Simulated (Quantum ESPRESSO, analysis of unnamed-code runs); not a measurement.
## Vibrations at H_i in YOF (P4/nmm) from displaced atoms (Quantum ESPRESSO)

Aim: the highest vibrational modes at H_i in YOF (P4/nmm), charge +1, from forces under small displacements. Model: a cell of 48 host atoms with 1 H put in.

Program: Quantum ESPRESSO 7.5. Level of theory: Quantum ESPRESSO plane-wave DFT, LDA, GBRV 1.5 LDA potentials; relaxation and finite-displacement force constants of a defect supercell. Results are calculated unless marked as measured.

### Step 1. Starting point

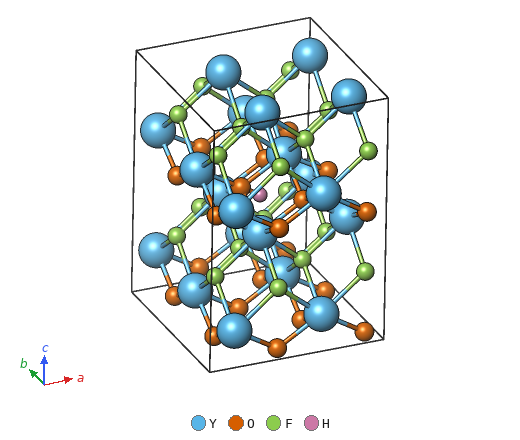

Start, viewed slightly off an axis; yttrium blue, oxygen orange, fluorine green, hydrogen pink. Some periodic images of atoms are drawn too.

The cell holds 49 atoms: 16 Y, 16 O, 16 F and 1 H. Its edges and angles: a = 7.542 Å, b = 7.542 Å, c = 10.711 Å, α = 90.0°, β = 90.0°, γ = 90.0°. It derives from YOF. Nearest the centre at fractional (0.612, 0.500, 0.703): H49 at 0.03 Å, O45 at 0.99 Å, Y43 at 1.91 Å, Y44 at 2.14 Å, Y32 at 2.15 Å, O34 at 2.20 Å, O46 at 2.22 Å, F48 at 2.34 Å. The cell carries charge +1.

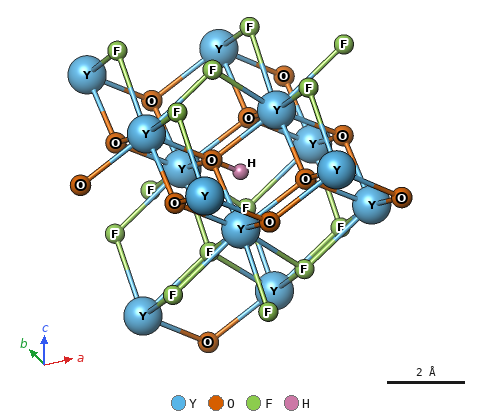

The atoms within 5 Å of the centre.

The host's cell was relaxed beforehand at this level; the supercell's shortest repeat is 7.5 Å, and it is sampled at the zone centre.

### Step 2. Relaxation

Harmonic modes want a structure without forces; the start is slightly displaced and has no symmetry.

Input file pw.in:

```
&CONTROL
  calculation = 'relax'
  prefix = 'pwscf'
  outdir = './tmp'
  pseudo_dir = './pseudo'
  tprnfor = .true.
  disk_io = 'low'
  nstep = 90
  forc_conv_thr = 0.00047
  etot_conv_thr = 0.0001
/
&SYSTEM
  ibrav = 0
  A = 7.54225329
  nat = 49
  ntyp = 4
  ecutwfc = 45
  ecutrho = 360
  nbnd = 200
  occupations = 'smearing'
  smearing = 'fd'
  degauss = 0.00073499
  tot_charge = 1
  nosym = .true.
/
&ELECTRONS
  conv_thr = 5d-08
  electron_maxstep = 100
  mixing_beta = 0.5
/
&IONS
  ion_dynamics = 'bfgs'
/
ATOMIC_SPECIES
Y     88.9058 y_lda_v1.4.uspp.F.UPF
O     15.9990 o_lda_v1.2.uspp.F.UPF
F     18.9984 f_lda_v1.4.uspp.F.UPF
H      1.0080 h_lda_v1.4.uspp.F.UPF
CELL_PARAMETERS alat
   1.0000000005    0.0000000000    0.0000000000
   0.0000000000    1.0000000005    0.0000000000
   0.0000000000    0.0000000000    1.4201780488
ATOMIC_POSITIONS alat
Y      0.2500024466    0.0005941438    0.5060267516
Y     -0.0017712051    0.2490957529    0.2015448864
O      0.0001196133    0.0026654142    0.3540656141
O      0.2487660024    0.2509741958    0.3557542875
F      0.2502096475    0.2481494894   -0.0000581759
F      0.0013828159   -0.0026733679   -0.0009101042
Y      0.2462188567   -0.0025646270    1.2129981457
Y     -0.0004675482    0.2474793082    0.9141455824
O      0.0003117459   -0.0003717674    1.0601282160
O      0.2489286501    0.2499035417    1.0653588850
F      0.2469568729    0.2490498465    0.7081429500
F     -0.0016086119    0.0021099105    0.7084830030
Y      0.2499353211    0.5017588709    0.5054112938
Y     -0.0002221523    0.7502196910    0.2036439175
O     -0.0024363856    0.5001514276    0.3577469342
O      0.2469230456    0.7517091369    0.3552818830
F      0.2487242466    0.7539784199    0.0015159787
F     -0.0023851405    0.5001481978    0.0011469177
Y      0.2496245511    0.5013581692    1.2165286908
Y      0.0013270190    0.7528609277    0.9122623389
O      0.0004040012    0.4990785762    1.0653866475
O      0.2476389129    0.7488478879    1.0647433429
F      0.2517874577    0.7522776128    0.7074567982
F     -0.0015803812    0.5012865589    0.7061265087
Y      0.7490788502   -0.0001934838    0.5090719016
Y      0.5013710837    0.2493492395    0.2027840465
O      0.4995024127    0.0030299885    0.3541932581
O      0.7493960422    0.2507012277    0.3548043245
F      0.7496076424    0.2477843483   -0.0000229138
F      0.4991178079    0.0023191898    0.0012988595
Y      0.7499519837    0.0013292732    1.2159850491
Y      0.5020924645    0.2499892615    0.9147663213
O      0.4974326775    0.0006894757    1.0617760437
O      0.7459521472    0.2493944579    1.0633437646
F      0.7503262678    0.2544643622    0.7084348970
F      0.4987591040    0.0004085065    0.7110695271
Y      0.7496491648    0.4995904469    0.5079690110
Y      0.5010339903    0.7479442304    0.2033595932
O      0.5000701786    0.4979028459    0.3555612791
O      0.7482937003    0.7519332423    0.3554278444
F      0.7501776127    0.7488245658   -0.0002358907
F      0.4960268912    0.4977498621    0.0007216142
Y      0.7457667156    0.5016837315    1.2131883512
Y      0.5015049984    0.7483184796    0.9151553471
O      0.5002604354    0.4969435497    1.0676178381
O      0.7528672612    0.7498691279    1.0645887731
F      0.7496820577    0.7480606217    0.7122738889
F      0.4989202992    0.4998981930    0.7085113200
H      0.6105768689    0.4974588661    1.0004662697
K_POINTS gamma
```

Run with:

```console
$ OMP_NUM_THREADS=1 mpirun -n 4 pw.x -in pw.in > pw.out
```

Output:

```text
[shortened: banners, details of potentials and solvers, and blank lines are left out]
     gamma-point specific algorithms are used
     one sub-group per band group will be used
     scalapack distributed-memory algorithm (size of sub-group:  2*  2 procs)
     bravais-lattice index     =            0
     lattice parameter (alat)  =      14.2528  a.u.
     unit-cell volume          =    4111.9018 (a.u.)^3
     number of atoms/cell      =           49
     number of atomic types    =            4
     number of electrons       =       384.00
     number of Kohn-Sham states=          200
     kinetic-energy cutoff     =      45.0000  Ry
     charge density cutoff     =     360.0000  Ry
     scf convergence threshold =      5.0E-08
     mixing beta               =       0.5000
     number of iterations used =            8  plain     mixing
     energy convergence thresh.=      1.0E-04
     force convergence thresh. =      4.7E-04
     Exchange-correlation=  SLA  PZ   NOGX NOGC
                           (   1   1   0   0   0   0   0)
     nstep                     =           90
     crystal axes: (cart. coord. in units of alat)
               a(1) = (   1.000000   0.000000   0.000000 )
               a(2) = (   0.000000   1.000000   0.000000 )
               a(3) = (   0.000000   0.000000   1.420178 )
     PseudoPot. # 1 for Y  read from file:
     y_lda_v1.4.uspp.F.UPF
     Pseudo is Ultrasoft + core correction, Zval = 11.0
[...]
PseudoPot. # 2 for O  read from file:
     o_lda_v1.2.uspp.F.UPF
     Pseudo is Ultrasoft + core correction, Zval =  6.0
[...]
PseudoPot. # 3 for F  read from file:
     f_lda_v1.4.uspp.F.UPF
     Pseudo is Ultrasoft, Zval =  7.0
     PseudoPot. # 4 for H  read from file:
     h_lda_v1.4.uspp.F.UPF
     Pseudo is Ultrasoft, Zval =  1.0
     atomic species   valence    mass     pseudopotential
     Y                11.00    88.90580     Y ( 1.00)
     O                 6.00    15.99900     O ( 1.00)
     F                 7.00    18.99840     F ( 1.00)
     H                 1.00     1.00800     H ( 1.00)
     No symmetry found
     site n.     atom                  positions (alat units)
         1        Y      tau(   1) = (   0.2500024   0.0005941   0.5060268  )
         2        Y      tau(   2) = (  -0.0017712   0.2490958   0.2015449  )
         3        O      tau(   3) = (   0.0001196   0.0026654   0.3540656  )
         4        O      tau(   4) = (   0.2487660   0.2509742   0.3557543  )
[...]
number of k points=     1  Fermi-Dirac smearing, width (Ry)=  0.0007
                       cart. coord. in units 2pi/alat
        k(    1) = (   0.0000000   0.0000000   0.0000000), wk =   2.0000000
     Dense  grid:   237108 G-vectors     FFT dimensions: (  90,  90, 125)
     Smooth grid:    83830 G-vectors     FFT dimensions: (  64,  64,  90)
     Check: negative core charge=   -0.000002
     starting charge     384.9396, renormalised to     384.0000
     Self-consistent Calculation
     iteration #  1     ecut=    45.00 Ry     beta= 0.50
     total energy              =   -2784.60576185 Ry
     estimated scf accuracy    <      13.48452847 Ry
     iteration #  2     ecut=    45.00 Ry     beta= 0.50
     total energy              =   -2788.57289796 Ry
     estimated scf accuracy    <       4.94952660 Ry
     iteration #  3     ecut=    45.00 Ry     beta= 0.50
     total energy              =   -2789.38602580 Ry
     estimated scf accuracy    <       0.18361059 Ry
[...]
c_bands:  4 eigenvalues not converged
[...]
[... 144 further cycles ...]
[...]
estimated scf accuracy    <       0.00000010 Ry
     iteration #  4     ecut=    45.00 Ry     beta= 0.50
     total energy              =   -2789.59524294 Ry
     estimated scf accuracy    <       0.00000001 Ry
     iteration #  5     ecut=    45.00 Ry     beta= 0.50
     total energy              =   -2789.59524294 Ry
     estimated scf accuracy    <          2.4E-09 Ry
     iteration #  6     ecut=    45.00 Ry     beta= 0.50
     End of self-consistent calculation
          k = 0.0000 0.0000 0.0000 ( 10476 PWs)   bands (ev):
   -31.0777 -31.0309 -30.9080 -30.8724 -30.8162 -30.7818 -30.7457 -30.7315
   -30.5492 -30.4912 -30.4819 -30.4802 -30.4687 -30.4565 -30.4522 -30.4460
   -14.4487 -14.3123 -14.0054 -13.9070 -13.8974 -13.7801 -13.7407 -13.7173
   -13.7123 -13.6816 -13.6724 -13.6015 -13.6000 -13.5469 -13.0232 -12.9577
[...]
the Fermi energy is    11.5562 ev
!    total energy              =   -2789.59524294 Ry
     estimated scf accuracy    <          4.1E-10 Ry
     smearing contrib. (-TS)   =       0.00000000 Ry
     internal energy E=F+TS    =   -2789.59524294 Ry
     The total energy is F=E-TS. E is the sum of the following terms:
     one-electron contribution =    -624.72136838 Ry
     hartree contribution      =     543.80227794 Ry
     xc contribution           =    -703.71610128 Ry
     ewald contribution        =   -2004.96005122 Ry
     convergence has been achieved in   6 iterations
     Forces acting on atoms (cartesian axes, Ry/au):
     atom    1 type  1   force =     0.00006905   -0.00001983   -0.00005455
     atom    2 type  1   force =     0.00006343    0.00009769    0.00003743
     atom    3 type  2   force =    -0.00004079   -0.00016568   -0.00013284
     atom    4 type  2   force =     0.00012903    0.00005258   -0.00020365
[...]
Total force =     0.001812     Total SCF correction =     0.000046
     Energy error            =      5.8E-06 Ry
     Gradient error          =      5.3E-04 Ry/Bohr
     number of scf cycles    =  22
     number of bfgs steps    =  21
     energy             old  =   -2789.5952371352 Ry
     energy             new  =   -2789.5952429405 Ry
     CASE: energy            _new < energy            _old
     new trust radius        =       0.0021043116 bohr
     new conv_thr            =       0.0000000005 Ry
ATOMIC_POSITIONS (alat)
Y                0.2472001613        0.0001099426        0.5048924493
Y                0.0005871632        0.2492901352        0.2064195456
O               -0.0006289019        0.0002985900        0.3553070395
O                0.2500812041        0.2499006549        0.3561585810
[...]
Check: negative core charge=   -0.000002
     Self-consistent Calculation
     iteration #  1     ecut=    45.00 Ry     beta= 0.50
     total energy              =   -2789.59524809 Ry
     estimated scf accuracy    <       0.00000305 Ry
     iteration #  2     ecut=    45.00 Ry     beta= 0.50
     total energy              =   -2789.59524839 Ry
     estimated scf accuracy    <       0.00000032 Ry
     iteration #  3     ecut=    45.00 Ry     beta= 0.50
     total energy              =   -2789.59524844 Ry
     estimated scf accuracy    <       0.00000005 Ry
     iteration #  4     ecut=    45.00 Ry     beta= 0.50
     total energy              =   -2789.59524851 Ry
     estimated scf accuracy    <          6.8E-09 Ry
     iteration #  5     ecut=    45.00 Ry     beta= 0.50
     total energy              =   -2789.59524857 Ry
     estimated scf accuracy    <          1.1E-09 Ry
     iteration #  6     ecut=    45.00 Ry     beta= 0.50
     End of self-consistent calculation
          k = 0.0000 0.0000 0.0000 ( 10476 PWs)   bands (ev):
   -31.0781 -31.0319 -30.9088 -30.8734 -30.8154 -30.7808 -30.7452 -30.7311
   -30.5493 -30.4917 -30.4825 -30.4802 -30.4690 -30.4555 -30.4511 -30.4453
   -14.4474 -14.3124 -14.0058 -13.9065 -13.8973 -13.7790 -13.7406 -13.7166
   -13.7127 -13.6816 -13.6721 -13.6020 -13.6002 -13.5466 -13.0233 -12.9577
[...]
the Fermi energy is    11.5562 ev
!    total energy              =   -2789.59524857 Ry
     estimated scf accuracy    <          2.7E-10 Ry
     smearing contrib. (-TS)   =       0.00000000 Ry
     internal energy E=F+TS    =   -2789.59524857 Ry
     The total energy is F=E-TS. E is the sum of the following terms:
     one-electron contribution =    -624.73107563 Ry
     hartree contribution      =     543.80731900 Ry
     xc contribution           =    -703.71643517 Ry
     ewald contribution        =   -2004.95505678 Ry
     convergence has been achieved in   6 iterations
     Forces acting on atoms (cartesian axes, Ry/au):
     atom    1 type  1   force =     0.00013963    0.00001037    0.00016883
     atom    2 type  1   force =     0.00005456    0.00016433   -0.00009989
     atom    3 type  2   force =     0.00000973   -0.00013564   -0.00014636
     atom    4 type  2   force =     0.00019107    0.00012351   -0.00020666
[...]
Total force =     0.001711     Total SCF correction =     0.000041
     Energy error            =      5.6E-06 Ry
     Gradient error          =      4.1E-04 Ry/Bohr
     bfgs converged in  23 scf cycles and  22 bfgs steps
     (criteria: energy <  1.0E-04 Ry, force <  4.7E-04 Ry/Bohr)
     End of BFGS Geometry Optimization
     Final energy             =   -2789.5952485744 Ry
Begin final coordinates
ATOMIC_POSITIONS (alat)
Y                0.2472001613        0.0001099426        0.5048924493
Y                0.0005871632        0.2492901352        0.2064195456
O               -0.0006289019        0.0002985900        0.3553070395
O                0.2500812041        0.2499006549        0.3561585810
[...]
End final coordinates
   JOB DONE.
```

Run time: 7.9 min. Hardware: 4 MPI ranks of Arm Neoverse V1, shared host; peak memory 1.4 GiB; 32 min of CPU time.

Step by step (22 of 23):

```csv
step,energy less that of the first step (eV)
0,0.0000
1,-1.4602
2,-1.7347
3,-1.7830
4,-1.8170
5,-1.8406
6,-1.8611
7,-1.8701
8,-1.8752
9,-1.8802
10,-1.8827
12,-1.8870
13,-1.8883
14,-1.8891
15,-1.8896
16,-1.8901
17,-1.8906
18,-1.8909
19,-1.8912
20,-1.8914
21,-1.8914
22,-1.8915
```

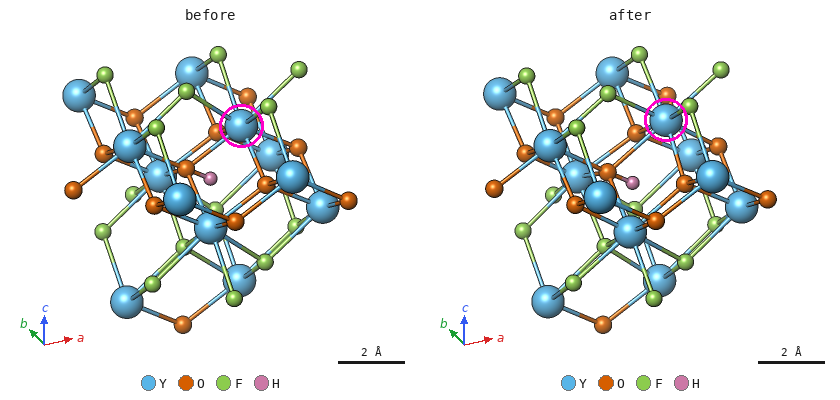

Before and after: the atoms that start within 5 Å of the centre. Y43, which moves most, is ringed if it is among them.

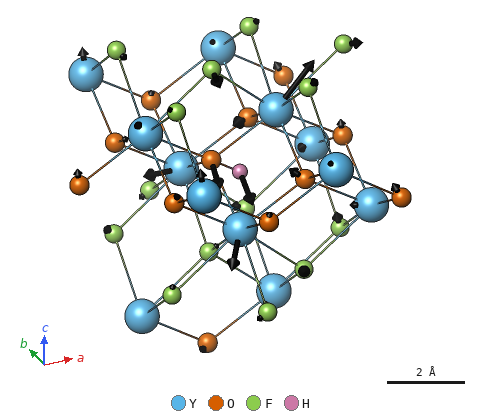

Displacements in the relaxation near the centre, exaggerated; the longest in the cell stands for 0.22 Å.

The atoms that moved most (Å):

```csv
atom,dx,dy,dz,length
Y43,0.141,-0.009,0.175,0.224
Y44,-0.075,0.135,-0.080,0.174
Y32,-0.086,-0.126,-0.079,0.172
H49,0.059,0.003,-0.160,0.171
O45,0.047,0.024,-0.145,0.154
F42,0.039,0.015,-0.085,0.095
O46,-0.074,-0.046,0.006,0.087
F35,-0.027,-0.061,0.023,0.071
```

First to last step the energy falls by 1.892 eV; the largest move, 0.22 Å, is that of Y43.

### Step 3. Displaced atoms

Forces at +u and −u give one row of force constants by a central difference; the threshold is tighter, since small differences of forces are read.

8 atoms, the light atom and those nearest to it (Y32, O34, Y43, Y44, O45, O46, F48 and H49) are moved by ±0.015 Å along x, y and z, one at a time: 48 runs. The first:

Input file pw.in:

```
&CONTROL
  calculation = 'scf'
  prefix = 'pwscf'
  outdir = './tmp'
  pseudo_dir = './pseudo'
  tprnfor = .true.
  disk_io = 'low'
/
&SYSTEM
  ibrav = 0
  A = 7.54225329
  nat = 49
  ntyp = 4
  ecutwfc = 45
  ecutrho = 360
  nbnd = 200
  occupations = 'smearing'
  smearing = 'fd'
  degauss = 0.00073499
  tot_charge = 1
  nosym = .true.
/
&ELECTRONS
  conv_thr = 1d-09
  electron_maxstep = 100
  mixing_beta = 0.5
  startingpot = 'file'
  startingwfc = 'file'
/
ATOMIC_SPECIES
Y     88.9058 y_lda_v1.4.uspp.F.UPF
O     15.9990 o_lda_v1.2.uspp.F.UPF
F     18.9984 f_lda_v1.4.uspp.F.UPF
H      1.0080 h_lda_v1.4.uspp.F.UPF
CELL_PARAMETERS alat
   1.0000000005    0.0000000000    0.0000000000
   0.0000000000    1.0000000005    0.0000000000
   0.0000000000    0.0000000000    1.4201780488
ATOMIC_POSITIONS alat
Y      0.2472001613    0.0001099426    0.5048924493
Y      0.0005871632    0.2492901352    0.2064195456
[... 31 atom lines left out ...]
O      0.7424917997    0.2571077132    1.0647884646
[... 8 atom lines left out ...]
Y      0.7644206557    0.5004609700    1.2363293016
Y      0.4915004738    0.7661818732    0.9045968662
O      0.5064681395    0.5001726334    1.0484494987
O      0.7430930081    0.7437318452    1.0653721435
[... 2 atom lines left out ...]
H      0.6184628302    0.4978317088    0.9791950395
K_POINTS gamma
```

Output:

```text
[shortened: banners, details of potentials and solvers, and blank lines are left out]
[banner, memory and clock lines left out]
     gamma-point specific algorithms are used
     one sub-group per band group will be used
     bravais-lattice index     =            0
     lattice parameter (alat)  =      14.2528  a.u.
     unit-cell volume          =    4111.9018 (a.u.)^3
     number of atoms/cell      =           49
     number of atomic types    =            4
     number of electrons       =       384.00
     number of Kohn-Sham states=          200
     kinetic-energy cutoff     =      45.0000  Ry
     charge density cutoff     =     360.0000  Ry
     scf convergence threshold =      1.0E-09
     mixing beta               =       0.5000
     number of iterations used =            8  plain     mixing
     Exchange-correlation=  SLA  PZ   NOGX NOGC
                           (   1   1   0   0   0   0   0)
     crystal axes: (cart. coord. in units of alat)
[...]
Check: negative core charge=   -0.000002
     The initial density is read from file :
     ./tmp/pwscf.save/charge-density
     Self-consistent Calculation
     iteration #  1     ecut=    45.00 Ry     beta= 0.50
     total energy              =   -2789.58708235 Ry
     estimated scf accuracy    <       0.03257555 Ry
     iteration #  2     ecut=    45.00 Ry     beta= 0.50
[...]
total energy              =   -2789.59513666 Ry
     estimated scf accuracy    <          3.7E-09 Ry
     iteration # 10     ecut=    45.00 Ry     beta= 0.50
[...]
k = 0.0000 0.0000 0.0000 ( 10476 PWs)   bands (ev):
   -31.0846 -31.0246 -30.9107 -30.8750 -30.8209 -30.7755 -30.7444 -30.7309
[...]
the Fermi energy is    11.5573 ev
!    total energy              =   -2789.59513666 Ry
     estimated scf accuracy    <          4.2E-10 Ry
[...]
convergence has been achieved in  10 iterations
     Forces acting on atoms (cartesian axes, Ry/au):
     atom    1 type  1   force =     0.00016690    0.00052851    0.00069688
[...]
Total force =     0.009885     Total SCF correction =     0.000032
```

It took 27 s on 4 MPI ranks; peak memory 1 GiB.

Force on H49 when it is itself moved (eV/Å):

```csv
move,Fx,Fy,Fz
−x,0.5108,-0.0029,-0.2901
+x,-0.4616,0.0112,0.2491
−y,-0.0059,0.0372,0.0086
+y,0.0082,-0.0271,-0.0068
−z,-0.2573,0.0124,0.2179
+z,0.2808,-0.0031,-0.2245
```

The 48 runs took 21 min together.

### Step 4. The modes

The force constants among the moved atoms are symmetrised, corrected on the diagonal by the sum over all atoms, weighted by the masses and diagonalised.

Frequencies (cm⁻¹): 125, 164, 169, 178, 197, 199, 210, 215, 236, 244, 256, 282, 316, 330, 381, 392, 434, 437, 484, 513, 517, 783, 996, 3537.

The highest, neighbours within 1.3 cm⁻¹ together:

```csv
mode (cm⁻¹),modes,mostly on,share
3537,1,H49,0.94
996,1,H49,0.98
783,1,H49,0.92
517,1,3 O atoms,0.97
513,1,3 O atoms,0.97
484,1,2 O atoms,0.96
437,1,3 O atoms,0.91
434,1,3 O atoms,0.99
```

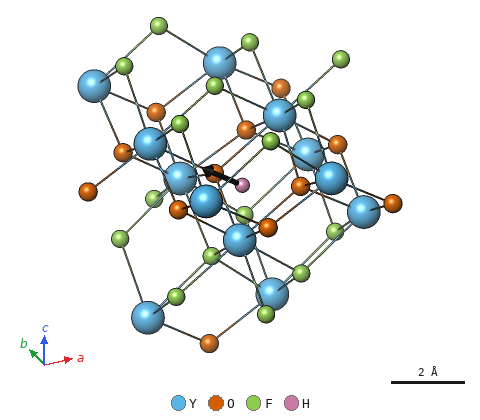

Displacements in the mode at 3537 cm⁻¹; arrows are exaggerated.

With one mass changed (modes that lie mostly on that atom and can be followed):

```csv
atom,new mass (u),mode (cm⁻¹),with the new mass (cm⁻¹),old over new
H49,2.014,3537,2577,1.372
H49,2.014,996,714,1.396
H49,2.014,783,581,1.346
```

### Step 5. What came out

```
atoms displaced      : 8
highest modes        : 3537, 996, 783, 517 cm⁻¹
highest mode lies on : H49, share 0.94
```

What this shows: The highest mode lies at 3537 cm⁻¹, with a share of 0.94 on H49. In the relaxed cell the nearest neighbours of H49 are O45 at 0.99 Å, O34 at 2.14 Å and O46 at 2.18 Å. A mass of 2.01 u on H49 moves the 3537 cm⁻¹ mode to 2577 cm⁻¹, a ratio of 1.372 against 1.414 for the atom alone on a fixed wall. The host's spectrum isn't part of this session; modes inside it are discrete here only because the other atoms are held. The runs told in this session's steps took 29 min of wall time together, on 4 MPI ranks. Limits: harmonic modes at zero temperature, one cell at the zone centre, and LDA's own bond lengths, which move frequencies by a few per cent; hydrogen in a bridge or a short hydrogen bond is strongly anharmonic, and modes on the outer displaced atoms depend on the cut.

[Logs are printed without paths, hosts, clocks, repeated set-up lines and the standing remarks that a program may print on its own settings, such as how far it seeks lower states.]

[Hosts, paths, dates, database ids (printed as entryN), source tags and the programs' standing remarks are cut or masked in the printed files.]
